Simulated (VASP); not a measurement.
# Electronic density of states of CdTe

CdTe (space group F4̄3m, No. 216), a = 6.509 Å. Calculated in VASP with the PBE-D3(BJ) functional (8 × 8 × 8 k-points). The cell was relaxed with PBE-D3(BJ). Zero is the top of the valence band.

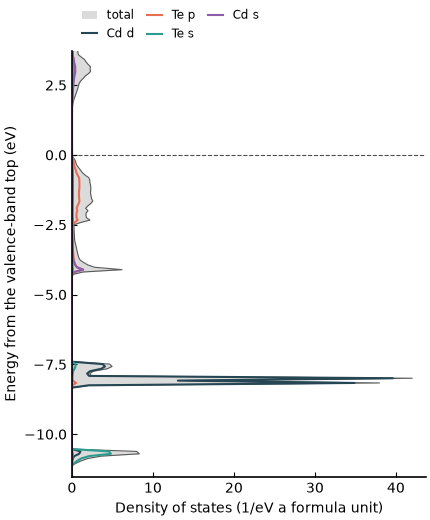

On the mesh of the run the filled and the empty states are 0.73 eV apart. The filled states reach without a break from zero down to about −4.3 eV and hold 6 electrons a formula unit. Below them, between −8.2 and −7.5 eV, lie states for 10 electrons: almost all Cd d. PBE puts such filled d levels too high, by one to three eV. The next group, from −11.0 to −10.6 eV, holds 2 electrons: mostly Te s (about 60 %). Gaps from PBE tend to be too small. Just above the gap the states are so sparse that the curve seems empty up to about 2.1 eV. The curves by orbital and the shares of the total count only what lies inside spheres round the atoms; the rest lies between them. The run leaves out spin–orbit coupling, which for Te splits and shifts bands noticeably.

The run (VASP, SCF and DOS, PBE+D3(BJ), CdTe, 2 atoms, k-mesh 8×8×8, cutoff 400 eV) took 12 s on 2 MPI ranks of AMD EPYC 9R14 (Zen 4), shared host.
